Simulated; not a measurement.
**LaMnO3: the spin model worked by hand**

Task: from a short table of exchange couplings for LaMnO3, derive the molecular field and what follows from it.

Main program and level: unnamed code; PBEsol with U = 4 eV on Mn d; plane-wave spin-polarised DFT, collinear, default PAW files, exchange couplings from one run's states.

In doubt: warnings of the run leave room for a lower electronic state (in some of the runs), so energies may not be the lowest and differences between runs may mislead; couplings from runs with rigid moments are approximate, which bears on exchange couplings and what follows from them.

## 1. The structure

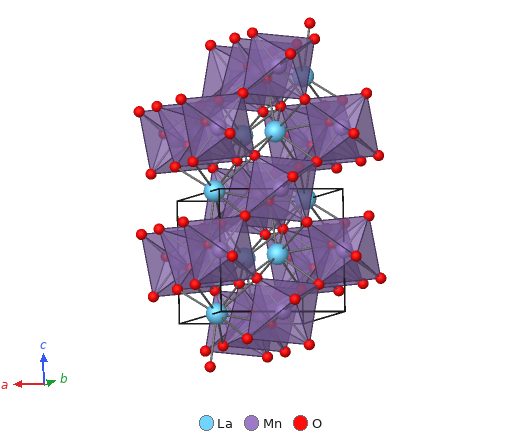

The cell as given, from a free direction (lanthanum blue, manganese light purple, oxygen red). 1×1×2 cells are drawn. Some periodic images of atoms are drawn too.

## 2. What the run gave

input.yaml reads:

```yaml
crystal:
  lattice:
    - [5.7473, 0.0, 0.0]
    - [0.0, 7.6929, 0.0]
    - [0.0, 0.0, 5.5367]
  atoms:
    - { symbol: La, position: [0.049, 0.25, 0.9922] }
    - { symbol: La, position: [0.951, 0.75, 0.0078] }
    - { symbol: La, position: [0.451, 0.75, 0.4922] }
    - { symbol: La, position: [0.549, 0.25, 0.5078] }
    - { symbol: Mn, position: [0.0, 0.0, 0.5], spin: 3.3 }
    - { symbol: Mn, position: [0.0, 0.5, 0.5], spin: 3.3 }
    - { symbol: Mn, position: [0.5, 0.0, 0.0], spin: 3.3 }
    - { symbol: Mn, position: [0.5, 0.5, 0.0], spin: 3.3 }
    - { symbol: O, position: [0.4874, 0.25, 0.0745] }
    - { symbol: O, position: [0.5126, 0.75, 0.9255] }
    - { symbol: O, position: [0.0126, 0.75, 0.5745] }
    - { symbol: O, position: [0.9874, 0.25, 0.4255] }
    - { symbol: O, position: [0.3066, 0.0384, 0.7256] }
    - { symbol: O, position: [0.6934, 0.5384, 0.2744] }
    - { symbol: O, position: [0.1934, 0.9616, 0.2256] }
    - { symbol: O, position: [0.8066, 0.4616, 0.7744] }
    - { symbol: O, position: [0.6934, 0.9616, 0.2744] }
    - { symbol: O, position: [0.3066, 0.4616, 0.7256] }
    - { symbol: O, position: [0.8066, 0.0384, 0.7744] }
    - { symbol: O, position: [0.1934, 0.5384, 0.2256] }
magnetization:
  spin_polarized: true
kpoints:
  mp_grid: { grid: [6, 4, 6] }
  band_path:
    path:
      - [0.0, 0.0, 0.0]
      - [0.5, 0.0, 0.0]
      - [0.5, 0.5, 0.0]
      - [0.0, 0.0, 0.0]
      - [0.0, 0.0, 0.5]
      - [0.5, 0.5, 0.5]
      - [0.0, 0.5, 0.0]
    npoints: 11
hamiltonian:
  xc: pbesol
  hubbard:
    sites: [{ species: Mn, l: d, u_eff: 4.0, starting_ns: occupation_matrices }]
scf:
  occupations: { method: fermi_dirac, width: 0.1 }
  lower_state_search: "off"
output:
  write_bands: true
  eigenstates:
    nscf_kmesh: { grid: [6, 6, 6] }
    top_band: c176
    exchange_couplings: { magnetic: [{ species: Mn }] }
checkpoint:
  read: ground.run
```

Run with:

```console
dft run input.yaml --threads 32 --pin off --max-ram 143360MiB --backend cuda --events-out ev --progress --plain --runs-dir out
```

Numbers of over 12 decimals in the logs are rounded to 6 here.

The log of the run:

```text
Warning: checkpoint.read: this deck types DFT+U occupations (hamiltonian.hubbard.sites[].starting_ns) that are not shown to be those of the saved run. The run lays them and its moments on the saved charge alone, without the saved matrices and orbitals. Where it can, it adopts starting moments for atoms that the deck gives none. It can end on another state than the saved one. A deck that types no starting_ns takes the saved state as far as its other differences allow
[...]
k-point 47 ↓: bands = ["-64.7595", "-64.7595", "-64.7595", "-64.7595", "-34.0720", "-34.0720", "-34.0720", "-34.0720", "-33.7678", "-33.7678", "-33.7678", "-33.7678", "-33.2421", "-33.2421", "-33.2421", "-33.2421", "-18.8148", "-18.8148", "-18.8148", "-18.8148", "-6.3941", "-6.3941", "-6.3941", "-6.3941", "-5.4508", "-5.4508", "-5.4508", "-5.4508", "-4.9978", "-4.9978", "-4.9978", "-4.9978", "-2.4534", "-2.4534", " [...]
Occupation matrices written to <dir>
[key lines of the parts left out:]
SCF converged after 11 iterations
```

Elapsed: 56 s, on 1 × NVIDIA GB200 with 32 threads of Arm Neoverse V2, shared host; peak memory 7.6 GiB.

This run about the ferromagnetic state, at constrained moments, gave the couplings below. The convention is E = −Σ J_ij e_i·e_j over ordered pairs of unit vectors, so every pair counts twice and J > 0 favours parallel moments. The Mn atoms that carry the moments see the same couplings, so one of them stands for all; s is +1 for neighbours whose moment is parallel in this state and −1 for opposed ones.

| distance (Å) | neighbours z | s | J (meV) |
| --- | --- | --- | --- |
| 3.85 | 2 | +1 | 3.77 |
| 3.99 | 4 | +1 | 10.2 |
| 5.54 | 2 | +1 | -0.0749 |
| 5.54 | 4 | +1 | 0.0954 |
| 5.54 | 4 | +1 | 0.125 |

Shells beyond 5.54 Å are left out: from this cut on the running sum stays, over the next shells, within 2.5 % of the sum out to 8.9 Å, so closeness to the program's value is partly built in; the exercise shows the formula.

## 3. Mean-field temperature

Replace the neighbours of one spin by their thermal mean, ⟨e_j⟩ = s_j m ẑ. Since each pair enters the energy twice, the spin feels E = −h e_z with h = 2 J₀ m and J₀ = Σ z s J. A classical unit vector in this field has m = L(h/k_BT), and the Langevin function starts as L(x) ≈ x/3. A solution with m ≠ 0 first appears where 2 J₀/(3 k_BT) = 1.

| distance (Å) | z × s × J | term (meV) | running J₀ (meV) | 2 J₀/3k_B (K) |
| --- | --- | --- | --- | --- |
| 3.85 | 2 × (+1) × (3.77) | 7.54 | 7.54 | 58.3 |
| 3.99 | 4 × (+1) × (10.2) | 40.8 | 48.3 | 374 |
| 5.54 | 2 × (+1) × (-0.0749) | -0.150 | 48.2 | 373 |
| 5.54 | 4 × (+1) × (0.0954) | 0.382 | 48.6 | 376 |
| 5.54 | 4 × (+1) × (0.125) | 0.5 | 49.1 | 380 |

With k_B = 0.08617 meV/K: T = 2 × 49.07 / (3 × 0.08617) = 380 K. The program, summing all shells, gives 385 K.

## 4. Energies of other orders

The energy of a collinear order is −Σ z s J a spin, with the signs s of that order. Summed by program over every pair out to 8.9 Å, against the free energies of self-consistent runs at a smearing of 0.1 eV (meV a magnetic atom, above «ferro ++++»; q in fractions of the reciprocal vectors of the smallest cell):

| typed order | from the couplings | self-consistent | largest moment (μB) |
| --- | --- | --- | --- |
| antiferro q=(1/2,0,1/2) +−+−+−−+ | 48.7 | 49.8 | 3.35 |
| antiferro q=(0,0,1/2) +−−++−−+ | 56.2 | 53.9 | 3.28 |
| antiferro ++−− | 83.8 | 88.2 | 3.26 |
| antiferro +−−+ | 97.3 | 105 | 3.23 |

## 5. Outcome

```
J₀ from the table                     : 49.1 meV
mean-field temperature by hand        : 380 K
mean-field temperature of the program : 385 K
```

In words: The table gives J₀ = 49.1 meV and a mean-field temperature of 380 K, 1.3 % from the program's value. Summed by distance, the neighbours at 3.99 Å support the order most, with 40.8 meV. The couplings miss the energies of the other orders by up to 8 %; leaving out the last 1 Å of pairs moves the sums by up to 0.536 meV. Fluctuations lower the estimate: 250 K by Tyablikov, against 385 K in mean field. The measured 140 K (Neel temperature of A-type canted antiferromagnetic order; “Complex interplay of 3d and 4f magnetism in La:GdMnO3” (2003, arxiv:cond-mat/0311249)) is not set against the computed temperatures: the state computed is of another kind than the measured one, or its couplings lead away from it.

What this leaves open: Couplings at another state differ pair by pair by 15 % of their summed size (both at rigid moments); this tests the other formula, not the couplings tabled. In sibling runs with other settings (the Hubbard U, the kind of rotation, the functional and Hund's J; 1 of 6 at rigid moments) the mean-field temperature, where this order stays the lowest by its couplings, runs from 275 to 451 K; it is not, or not firmly, in 1 (U = 0). This exercise is set only for crystals whose listed pairs give the program's mean-field value within 4 %, so that agreement is no test of the method. Temperatures are for classical spins of fixed length. The cell is a database entry; whether it is the phase that this substance takes at low temperature was not checked, so the results belong to this structure alone. The program's own search for lower states was off in the run that this rests on. This state has no gap, for one spin at least. Whether the real crystal is a metal was not checked: correlation or a distortion that this level or cell lacks can open a gap in such compounds, and a U can create order in a metal.

[Logs and program files are shortened in this print: banners, set-up blocks, solver, clock and traceback lines can be left out without a mark of their own.]

[Logs are printed without paths, hosts, clocks, repeated set-up lines and the standing remarks that a program may print on its own settings, such as how far it seeks lower states.]

[Hosts, paths, dates, database ids (printed as entryN), source tags and the programs' standing remarks are cut or masked in the printed files.]

[Where a cell is said to come from a database of computed structures, the database is the Materials Project.]
